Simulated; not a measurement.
# La2SiO5: structure and electronic properties, part 2 of 3

The task, for La2SiO5: find the equilibrium cell and compute bands, density of states and charges.

DFT LDA, scalar-relativistic, plane waves, PAW. Earlier steps stand in the parts before.

## 3. The relaxation

input.yaml reads:

```yaml
crystal:
  lattice:
    - [9.2998050874, 0.0, 0.0]
    - [0.0, 7.57010749, 0.0]
    - [-2.2546086702, 0.0, 6.6399773122]
  atoms:
    - { symbol: La, position: [0.48902825, 0.87500236, 0.26679623] }
    - { symbol: La, position: [0.51097175, 0.37500236, 0.23320377] }
    - { symbol: La, position: [0.51097175, 0.12499764, 0.73320377] }
    - { symbol: La, position: [0.48902825, 0.62499764, 0.76679623] }
    - { symbol: La, position: [0.88933543, 0.34417018, 0.09378208] }
    - { symbol: La, position: [0.11066457, 0.84417018, 0.40621792] }
    - { symbol: La, position: [0.11066457, 0.65582982, 0.90621792] }
    - { symbol: La, position: [0.88933543, 0.15582982, 0.59378208] }
    - { symbol: Si, position: [0.79905391, 0.92392691, 0.04180545] }
    - { symbol: Si, position: [0.20094609, 0.42392691, 0.45819455] }
    - { symbol: Si, position: [0.20094609, 0.07607309, 0.95819455] }
    - { symbol: Si, position: [0.79905391, 0.57607309, 0.54180545] }
    - { symbol: O, position: [0.61225847, 0.12655773, 0.45267927] }
    - { symbol: O, position: [0.38774153, 0.62655773, 0.04732073] }
    - { symbol: O, position: [0.38774153, 0.87344227, 0.54732073] }
    - { symbol: O, position: [0.61225847, 0.37344227, 0.95267927] }
    - { symbol: O, position: [0.9085017, 0.75723934, 0.0526516] }
    - { symbol: O, position: [0.0914983, 0.25723934, 0.4473484] }
    - { symbol: O, position: [0.0914983, 0.24276066, 0.9473484] }
    - { symbol: O, position: [0.9085017, 0.74276066, 0.5526516] }
    - { symbol: O, position: [0.62042676, 0.86836543, 0.99437117] }
    - { symbol: O, position: [0.37957324, 0.36836543, 0.50562883] }
    - { symbol: O, position: [0.37957324, 0.13163457, 0.00562883] }
    - { symbol: O, position: [0.62042676, 0.63163457, 0.49437117] }
    - { symbol: O, position: [0.79182462, 0.42775894, 0.36669573] }
    - { symbol: O, position: [0.20817538, 0.92775894, 0.13330427] }
    - { symbol: O, position: [0.20817538, 0.57224106, 0.63330427] }
    - { symbol: O, position: [0.79182462, 0.07224106, 0.86669573] }
    - { symbol: O, position: [0.86577716, 0.4627328, 0.75111381] }
    - { symbol: O, position: [0.13422284, 0.9627328, 0.74888619] }
    - { symbol: O, position: [0.13422284, 0.5372672, 0.24888619] }
    - { symbol: O, position: [0.86577716, 0.0372672, 0.25111381] }
basis:
  ecutwfc: 420
kpoints:
  mp_grid: { grid: [4, 4, 4] }
hamiltonian:
  xc: lda
scf:
  occupations: { method: gaussian, width: 0.02 }
output:
  forces: true
  stress: true
  eigenvalues: true
relax:
  adjacent_minimum: "off"
  f_tol: 0.005
  max_steps: 80
  cell: { stress_tol: 0.05 }
```

Started as:

```sh
> dft run input.yaml --threads 8 --pin off --max-ram 22528MiB --backend cpu --events-out ev --progress --plain --runs-dir out
```

The program printed:

```text
Warning: RAYON_NUM_THREADS=8 ignored (pool sized by the plan → 8); use --threads N
Engine: dft, x86_64-unknown-linux-gnu
Pseudopotentials: kind: paw
Pseudopotential: La, paw, valence charge 11, recommended cutoff 420 eV (normal), La.paw
Pseudopotential: Si, paw, valence charge 4, recommended cutoff 420 eV (normal), Si.paw
Pseudopotential: O, paw, valence charge 6, recommended cutoff 420 eV (normal), O.paw
Functional definition: SPW92
  exchange = slater_x
  correlation = pw_c
Crystal: 32 atoms, lattice volume = 467.458 Å³
Basis set: ecut = 420 eV, 9143 PW (Γ)
Bands: 144, of which v1, the nominal top of the filled ones, is band 112 counted from 1 (111 counted from 0)
Symmetry: 4 space group operations
Space group: P21/c (ITA 14), of the structure as read, at distance tolerance 7.8e-5 Å
k-points: 30 of 64
Non-local potential: La, projectors of the file, l = 0: 3, l = 1: 2, l = 2: 2, l = 3: 3
Non-local potential: Si, projectors of the file, l = 0: 2, l = 1: 2, l = 2: 2
Non-local potential: O, projectors of the file, l = 0: 2, l = 1: 2, l = 2: 1
PAW form: soft (Blöchl's): semilocal exchange-correlation on the pseudo side does not see the compensation charge
PAW frozen core: La, regenerated for the run's functional, and the local potential with it (the file was generated under x = pbe(κ = 0.804, μ = 0.2195149727645171), c = pbe(β = 0.06672455060314922))
PAW frozen core: Si, regenerated for the run's functional, and the local potential with it (the file was generated under x = pbe(κ = 0.804, μ = 0.2195149727645171), c = pbe(β = 0.06672455060314922))
PAW frozen core: O, regenerated for the run's functional, and the local potential with it (the file was generated under x = pbe(κ = 0.804, μ = 0.2195149727645171), c = pbe(β = 0.06672455060314922))
PAW one-centre angular grid: La, 590 points (default); XC on 64 Gauss nodes
PAW one-centre angular grid: Si, 110 points (default); XC on 64 Gauss nodes
PAW one-centre angular grid: O, 110 points (default); XC on 64 Gauss nodes
Initial density: superposition of atomic densities (neutral atoms: chi_scale 0, normalization atom), corrected by the library's trained network
Initial wavefunctions: pseudopotential atomic-orbital guess
Functional: x = slater, c = lda
SCF iter   1: F=—  HF=-62207.734217 eV  |F-HF|=—  |Δ(HF+E_count)|=         —  Δρ=1.51e-2  dr2=1.03e0  ethr=1.77e-3  ⟨swp⟩=6.9  Hψ=20190  notcnv=0
preconditioner: auto → Resta (q_TF=auto, 2.413 Å⁻¹)  ε∞=5.1  [insulator: Δε(μ)=4.258 eV  Ē_g=12.185 eV  σ=0.020 eV  W_gap=1.00  n_scr=108 (ndim 8)  ℏωp=24.8 eV  f_vac=0.039  D(μ)=0.00/eV (n_scr^D=0)  ε∞_Penn≈5.1]
SCF iter   2: F=—  HF=-62207.497536 eV  |F-HF|=—  |Δ(HF+E_count)|=   2.37e-1  Δρ=5.11e-3  dr2=6.26e-2  ethr=4.59e-4  ⟨swp⟩=3.9  Hψ=8706  notcnv=0  defer=693
SCF iter   3: F=—  HF=-62207.483899 eV  |F-HF|=—  |Δ(HF+E_count)|=   1.36e-2  Δρ=1.97e-3  dr2=1.34e-2  ethr=2.80e-5  ⟨swp⟩=4.1  Hψ=7546  notcnv=0  defer=693
SCF iter   4: F=—  HF=-62207.481953 eV  |F-HF|=—  |Δ(HF+E_count)|=   1.95e-3  Δρ=1.10e-3  dr2=5.28e-3  ethr=5.99e-6  ⟨swp⟩=4.3  Hψ=7470  notcnv=0  defer=693
SCF iter   5: F=—  HF=-62207.480879 eV  |F-HF|=—  |Δ(HF+E_count)|=   1.07e-3  Δρ=1.82e-4  dr2=2.19e-4  ethr=2.36e-6  ⟨swp⟩=2.0  Hψ=5810  notcnv=0  defer=693
SCF iter   6: F=—  HF=-62207.480895 eV  |F-HF|=—  |Δ(HF+E_count)|=   1.53e-5  Δρ=7.17e-5  dr2=2.11e-5  ethr=9.78e-8  ⟨swp⟩=2.0  Hψ=5604  notcnv=0  defer=693
SCF iter   7: F=—  HF=-62207.481509 eV  |F-HF|=—  |Δ(HF+E_count)|=   6.14e-4  Δρ=3.41e-5  dr2=4.32e-6  ethr=9.42e-9  ⟨swp⟩=2.0  Hψ=7433  notcnv=0  defer=693
SCF iter   8: F=—  HF=-62207.481509 eV  |F-HF|=—  |Δ(HF+E_count)|=   4.21e-7  Δρ=1.20e-5  dr2=6.41e-7  ethr=1.93e-9  ⟨swp⟩=2.0  Hψ=6745  notcnv=0  defer=693
SCF iter   9: F=-62207.481509 eV  HF=-62207.481509 eV  |F-HF|=3.03e-9  |Δ(HF+E_count)|=   7.16e-8  Δρ=2.79e-6  dr2=4.84e-8  ethr=4.46e-11  ⟨swp⟩=17.5  Hψ=26582  notcnv=0
SCF 1 converged in 9 iterations: F = -62207.481509 eV  dr2 = 4.84e-8
relax step   1: F+E_penalty+E_count = -62207.48150891 eV  Δ(F+E_penalty+E_count) = +0.000e0 eV  max|allowed force component| = 2.100e-1 eV/Å  Δτ_max = 0.0000 Å  P = -5.397 GPa  Ω = 467.458 Å³  (9 SCF iters, dr2 threshold 1.00e-7 eV, accepted)
[... from here on, the SCF cycles and remarks between the steps are left out ...]
relax step   2: F+E_penalty+E_count = -62206.37318841 eV  Δ(F+E_penalty+E_count) = +1.108e0 eV  max|allowed force component| = 1.138e0 eV/Å  Δτ_max = 0.0808 Å  P = +12.833 GPa  Ω = 414.487 Å³  energy of the carried Pulay correction = +2.404e-1 eV  (8 SCF iters, dr2 threshold 3.20e-6 eV, rejected (line search))
relax step   3: F+E_penalty+E_count = -62207.88348426 eV  Δ(F+E_penalty+E_count) = -4.020e-1 eV  max|allowed force component| = 8.822e-2 eV/Å  Δτ_max = 0.0255 Å  P = -1.005 GPa  Ω = 451.566 Å³  energy of the carried Pulay correction = +6.920e-2 eV  (13 SCF iters, accepted)
relax step   4: F+E_penalty+E_count = -62207.90630554 eV  Δ(F+E_penalty+E_count) = -2.282e-2 eV  max|allowed force component| = 3.503e-2 eV/Å  Δτ_max = 0.0070 Å  P = +0.010 GPa  Ω = 448.602 Å³  energy of the carried Pulay correction = +8.238e-2 eV  (6 SCF iters, dr2 threshold 3.20e-6 eV, accepted)
relax step   5: F+E_penalty+E_count = -62207.91060244 eV  Δ(F+E_penalty+E_count) = -4.297e-3 eV  max|allowed force component| = 2.767e-2 eV/Å  Δτ_max = 0.0305 Å  P = -0.004 GPa  Ω = 448.064 Å³  energy of the carried Pulay correction = +8.478e-2 eV  (7 SCF iters, dr2 threshold 7.67e-8 eV, accepted)
relax step   6: F+E_penalty+E_count = -62207.91064287 eV  Δ(F+E_penalty+E_count) = -4.043e-5 eV  max|allowed force component| = 2.663e-2 eV/Å  Δτ_max = 0.0105 Å  P = +0.061 GPa  Ω = 447.986 Å³  energy of the carried Pulay correction = +8.512e-2 eV  (7 SCF iters, dr2 threshold 4.79e-8 eV, rejected (line search))
relax step   7: F+E_penalty+E_count = -62207.91190838 eV  Δ(F+E_penalty+E_count) = -1.306e-3 eV  max|allowed force component| = 7.855e-3 eV/Å  Δτ_max = 0.0053 Å  P = -0.004 GPa  Ω = 447.965 Å³  energy of the carried Pulay correction = +8.522e-2 eV  (9 SCF iters, accepted)
relax step   8: F+E_penalty+E_count = -62207.91213298 eV  Δ(F+E_penalty+E_count) = -2.246e-4 eV  max|allowed force component| = 2.479e-3 eV/Å  Δτ_max = 0.0010 Å  P = +0.001 GPa  Ω = 447.923 Å³  energy of the carried Pulay correction = +8.541e-2 eV  (6 SCF iters, dr2 threshold 3.86e-9 eV, accepted)
relax step   9: F+E_penalty+E_count = -62207.84404065 eV  Δ(F+E_penalty+E_count) = +6.809e-2 eV  max|allowed force component| = 2.515e-3 eV/Å  Δτ_max = 0.0000 Å  P = -0.265 GPa  Ω = 447.923 Å³  stress off target by 3.10e-1 GPa  SCF on the basis re-selected at this cell (its energy is not comparable with the rows above)  (6 SCF iters)
relax step  10: F+E_penalty+E_count = -62207.85107733 eV  Δ(F+E_penalty+E_count) = -7.037e-3 eV  max|allowed force component| = 9.509e-3 eV/Å  Δτ_max = 0.0147 Å  P = -0.009 GPa  Ω = 446.637 Å³  energy of the carried Pulay correction = +5.658e-3 eV  (7 SCF iters, dr2 threshold 2.41e-7 eV, accepted)
relax step  11: F+E_penalty+E_count = -62207.85152644 eV  Δ(F+E_penalty+E_count) = -4.491e-4 eV  max|allowed force component| = 2.959e-3 eV/Å  Δτ_max = 0.0026 Å  P = +0.004 GPa  Ω = 446.547 Å³  energy of the carried Pulay correction = +6.047e-3 eV  (7 SCF iters, dr2 threshold 5.65e-9 eV, accepted)
relax step  12: F+E_penalty+E_count = -62207.84593884 eV  Δ(F+E_penalty+E_count) = +5.588e-3 eV  max|allowed force component| = 2.944e-3 eV/Å  Δτ_max = 0.0000 Å  P = -0.008 GPa  Ω = 446.547 Å³  stress off target by 2.91e-2 GPa  SCF on the basis re-selected at this cell (its energy is not comparable with the rows above)  (5 SCF iters)
basis re-selected at this cell: Δ(F+E_penalty+E_count) = +5.588e-3 eV, ΔP = -0.012 GPa vs the last step (what re-selecting the basis moved, of the pressure what is left beyond the Pulay correction that the steps carried, after the strain that the cell walked since its last selection, with what the two solves' SCF thresholds leave and, on support functions, any second-order correction that the steps lacked; it is no measure of the basis error at this ecutwfc). This SCF's stress stands 2.91e-2 GPa from its target on what of the cell is left free (relax.cell.stress_tol is 5.00e-2 GPa) and its largest allowed force component is 2.94e-3 eV/Å (relax.f_tol is 5.00e-3 eV/Å): within both
SCF converged after 5 iterations
Free energy (F): -62207.845939 eV
Harris-Foulkes:  -62207.845939 eV  (|F-HF|=7.28e-12)
Internal energy: -62207.845939 eV  (E = F + TS)
E sigma→0 (E₀):  -62207.845939 eV
Fermi energy:    10.520384 eV
--- Per-component energies (eV) ---
  E_band       = -190.934863
  E_kinetic    = 5255.219115
  E_local      = -9703.005133  (includes V_loc(G=0)·N_el)
  E_nonlocal   = 1903.198379
  E_hartree    = 3459.982172
  E_xc         = -2801.133946
  E_vxc        = -3265.084579  (∫ρ·V_xc dr)
  E_paw        = -46852.288163  (= ΣΔE_a)
  E_vpaw       = -1301.277077  (= ΣTr[D̂ρ^β])
  E_aug_tail   = 0.050614  (compensation charges beyond the density's cutoff)
  E_ewald      = -13474.726461
  E_core_change = 4.857483  (= ΣΔE_core)
  E_smearing   = -0.000000  (= −TS)
  E_closure    = 0.000000  (closes the sum)
  Σ components = -62207.845939   (vs F -62207.845939, Δ=0.00e0)
--- Forces (eV/Å), atoms counted from 1 ---
  atom   1  La    -0.00003019     0.00120770    -0.00227510
  atom   2  La     0.00003019     0.00120770     0.00227510
  atom   3  La     0.00003019    -0.00120770     0.00227510
  atom   4  La    -0.00003019    -0.00120770    -0.00227510
  atom   5  La     0.00294386    -0.00077452     0.00206475
  atom   6  La    -0.00294386    -0.00077452    -0.00206475
  atom   7  La    -0.00294386     0.00077452    -0.00206475
  atom   8  La     0.00294386     0.00077452     0.00206475
  atom   9  Si     0.00040032    -0.00132476    -0.00047318
  atom  10  Si    -0.00040032    -0.00132476     0.00047318
  atom  11  Si    -0.00040032     0.00132476     0.00047318
  atom  12  Si     0.00040032     0.00132476    -0.00047318
  atom  13  O      0.00051872    -0.00031024     0.00182246
  atom  14  O     -0.00051872    -0.00031024    -0.00182246
  atom  15  O     -0.00051872     0.00031024    -0.00182246
  atom  16  O      0.00051872     0.00031024     0.00182246
  atom  17  O     -0.00015176    -0.00075514     0.00074819
  atom  18  O      0.00015176    -0.00075514    -0.00074819
  atom  19  O      0.00015176     0.00075514    -0.00074819
  atom  20  O     -0.00015176     0.00075514     0.00074819
  atom  21  O     -0.00194794     0.00074464    -0.00121321
  atom  22  O      0.00194794     0.00074464     0.00121321
  atom  23  O      0.00194794    -0.00074464     0.00121321
  atom  24  O     -0.00194794    -0.00074464    -0.00121321
  atom  25  O     -0.00105517     0.00007581    -0.00114243
  atom  26  O      0.00105517     0.00007581     0.00114243
  atom  27  O      0.00105517    -0.00007581     0.00114243
  atom  28  O     -0.00105517    -0.00007581    -0.00114243
  atom  29  O      0.00011553    -0.00117661    -0.00021434
  atom  30  O     -0.00011553    -0.00117661     0.00021434
  atom  31  O     -0.00011553     0.00117661     0.00021434
  atom  32  O      0.00011553     0.00117661    -0.00021434
  max |Σ_I F_I| component: 8.40e-19 eV/Å
--- Stress (GPa, compression-positive) ---
       -0.003730       0.000000       0.007188
        0.000000      -0.029059      -0.000000
        0.007188      -0.000000       0.007427
  P = ⅓ Tr σ = -0.0085 GPa (-0.085 kbar)
--- Band table (eV; the first three rows and the last of 30) ---
  k-point 0: bands = ["-21.4305", "-21.3261", "-21.2971", "-21.2381", "-21.2373", "-21.0925", "-21.0584", "-21.0437", "-10.2691", "-10.2083", "-9.9631", "-9.9077", "-9.2569", "-9.1716", "-9.1271", "-9.0171", "-8.9329", "-8.7868", "-8.6836", "-8.6823", "-8.5723", "-8.4413", "-8.2605", "-8.1033", "-8.0433", "-7.9694", "-7.7171", "-7.4424", "-5.3155", "-5.1766", "-5.1001", "-5.0908", "-5.0530", "-4.9695", "-4.9229", "-4.8456", "-4.7384", "-4.6939", "-4.6639", "-4.6474", "-4.6459", "-4.6451", "-4.5743", "-4.5590", "-4.5026", "-4.3997", "-4.3048", "-4.2341", "-4.0911", "-4.0161", "-3.1039", "-2.6381", "2.0019", "2.3417", "2.6023", "2.8360", "3.8664", "3.9079", "3.9084", "4.2037", "4.3332", "4.3358", "4.3794", "4.4382", "4.5831", "4.6120", "4.6317", "5.0388", "5.2779", "5.3998", "5.5016", "5.5262", "5.6745", "5.6772", "5.7886", "5.9173", "5.9677", "6.0318", "6.1026", "6.1294", "6.1368", "6.1900", "6.2134", "6.3550", "6.3667", "6.3887", "6.6385", "6.6530", "6.6738", "6.8798", "6.8855", "6.9593", "6.9881", "7.0203", "7.0812", "7.2064", "7.2550", "7.2849", "7.3133", "7.3569", "7.4189", "7.4592", "7.5873", "7.6120", "7.6494", "7.7106", "7.7627", "7.8161", "7.8877", "7.9184", "7.9608", "8.1629", "12.7892", "12.8887", "13.0663", "13.1461", "13.1535", "13.1696", "13.2392", "13.2459", "13.2611", "13.2918", "13.3080", "13.3474", "13.3609", "13.3651", "13.3858", "13.4046", "13.4208", "13.4282", "13.4363", "13.4581", "13.4641", "13.5053", "13.5545", "13.5595", "13.5621", "13.5702", "13.5786", "13.5873", "13.5979", "13.6058", "13.6085", "13.6243"]
[... 3 lines left out ...]
--- Relaxed structure (10 steps of the walk, 8 accepted, 2 SCFs on fresh bases) ---
  F+E_penalty+E_count = -62207.84593884 eV   max|allowed force component| = 2.944e-3 eV/Å   (the final SCF, on the basis selected at the relaxed cell)
  cell:  # Å, volume = 446.5469 Å³
    - [9.196847338840374, 3.936519519818437e-18, 0.017728507842590956]
    - [3.2043548893173716e-18, 7.3787142824455, -1.5094475110976802e-17]
    - [-2.216989997643652, -1.4194189281228588e-17, 6.576052366642234]
  atoms:
    - { symbol: La, position: [0.48576569216951626, 0.8758979607718368, 0.2644592494249063] }
    - { symbol: La, position: [0.514234307830484, 0.3758979607718364, 0.23554075057509374] }
    - { symbol: La, position: [0.5142343078304838, 0.12410203922816353, 0.7355407505750937] }
    - { symbol: La, position: [0.48576569216951626, 0.6241020392281633, 0.7644592494249061] }
    - { symbol: La, position: [0.8893198878783556, 0.34707008144978435, 0.09388157460664145] }
    - { symbol: La, position: [0.11068011212164472, 0.8470700814497842, 0.4061184253933584] }
    - { symbol: La, position: [0.11068011212164477, 0.6529299185502159, 0.9061184253933586] }
    - { symbol: La, position: [0.8893198878783555, 0.1529299185502158, 0.5938815746066416] }
    - { symbol: Si, position: [0.7984673718749277, 0.920265610639691, 0.04323375746677734] }
    - { symbol: Si, position: [0.20153262812507255, 0.4202656106396909, 0.4567662425332225] }
    - { symbol: Si, position: [0.20153262812507255, 0.07973438936030908, 0.9567662425332225] }
    - { symbol: Si, position: [0.7984673718749276, 0.5797343893603091, 0.5432337574667774] }
    - { symbol: O, position: [0.6136919501183877, 0.1257625639986107, 0.4551394286710177] }
    - { symbol: O, position: [0.38630804988161227, 0.6257625639986105, 0.04486057132898234] }
    - { symbol: O, position: [0.38630804988161227, 0.8742374360013895, 0.5448605713289822] }
    - { symbol: O, position: [0.6136919501183877, 0.3742374360013893, 0.9551394286710174] }
    - { symbol: O, position: [0.9080391903976495, 0.7484114925843872, 0.05755420146381318] }
    - { symbol: O, position: [0.09196080960235073, 0.24841149258438716, 0.44244579853618676] }
    - { symbol: O, position: [0.09196080960235076, 0.25158850741561284, 0.9424457985361868] }
    - { symbol: O, position: [0.9080391903976495, 0.7515885074156129, 0.5575542014638132] }
    - { symbol: O, position: [0.6176496416639019, 0.8665597308827162, 0.9930121531764529] }
    - { symbol: O, position: [0.3823503583360981, 0.36655973088271626, 0.5069878468235469] }
    - { symbol: O, position: [0.38235035833609804, 0.13344026911728374, 0.006987846823546967] }
    - { symbol: O, position: [0.6176496416639019, 0.6334402691172838, 0.493012153176453] }
    - { symbol: O, position: [0.7937000781320763, 0.4284669212856769, 0.36729313860416707] }
    - { symbol: O, position: [0.20629992186792367, 0.928466921285677, 0.13270686139583288] }
    - { symbol: O, position: [0.2062999218679237, 0.571533078714323, 0.632706861395833] }
    - { symbol: O, position: [0.7937000781320764, 0.0715330787143231, 0.8672931386041668] }
    - { symbol: O, position: [0.8642919366008566, 0.4620944683019073, 0.7519058712705692] }
    - { symbol: O, position: [0.1357080633991435, 0.9620944683019076, 0.7480941287294306] }
    - { symbol: O, position: [0.13570806339914343, 0.5379055316980924, 0.24809412872943057] }
    - { symbol: O, position: [0.8642919366008567, 0.03790553169809269, 0.2519058712705694] }
```

Wall time 4.8 min (8 threads of Intel Xeon Platinum 8259CL at 2.50GHz (Skylake/Cascade Lake), shared host); peak memory 3.9 GiB.

The steps of the relaxation:

| step | energy from step 1 (eV/cell) | largest force component (eV/Å) | pressure (GPa) | volume (Å³) |
| --- | --- | --- | --- | --- |
| 1 | 0.0000 | 0.2100 | -5.40 | 467.46 |
| 2 | 1.1083 | 1.1385 | 12.83 | 414.49 |
| 3 | -0.4020 | 0.0882 | -1.01 | 451.57 |
| 4 | -0.4248 | 0.0350 | 0.01 | 448.60 |
| 5 | -0.4291 | 0.0277 | 0.00 | 448.06 |
| 6 | -0.4291 | 0.0266 | 0.06 | 447.99 |
| 7 | -0.4304 | 0.0079 | 0.00 | 447.96 |
| 8 | -0.4306 | 0.0025 | 0.00 | 447.92 |
| 9 | -0.3625 | 0.0025 | -0.26 | 447.92 |
| 10 | -0.3696 | 0.0095 | -0.01 | 446.64 |
| 11 | -0.3700 | 0.0030 | 0.00 | 446.55 |
| 12 | -0.3644 | 0.0029 | -0.01 | 446.55 |

Step 1 is the start. Steps 9, 12 each repeat the geometry before them on a plane-wave basis chosen anew, so the energy can jump there without any move. Steps 2, 6 were tried and not accepted.

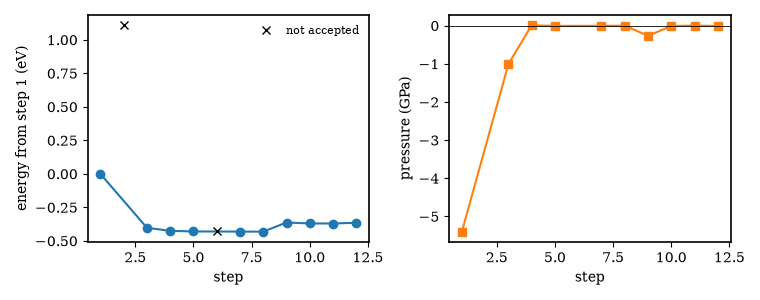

Energy and pressure along the relaxation.

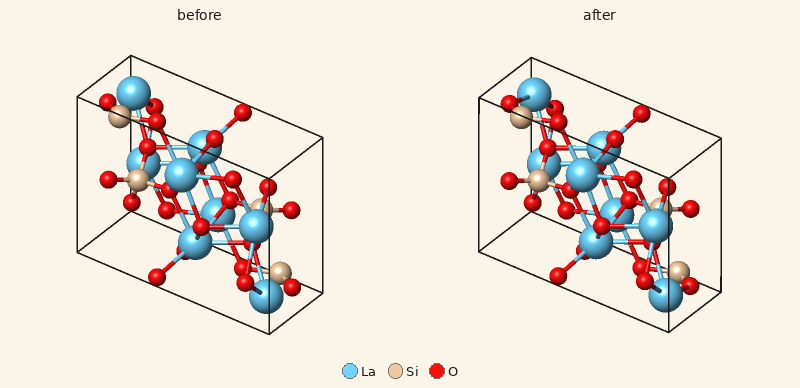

Before and after, at one scale.

|  | before | after | change |
| --- | --- | --- | --- |
| a (Å) | 9.300 | 9.197 | -1.1 % |
| b (Å) | 7.570 | 7.379 | -2.5 % |
| c (Å) | 7.012 | 6.940 | -1.0 % |
| β (°) | 108.75 | 108.52 | -0.2 % |
| volume (Å³/atom) | 14.61 | 13.95 | -4.5 % |
| shortest distance (Å) | 1.608 | 1.603 | -0.3 % |
| space group (0.01 Å) | P2_1/c | P2_1/c | same |

Forces and stress were held to the start's 4 operations: a distortion of lower symmetry was not tested.

[end of part 2 of 3]
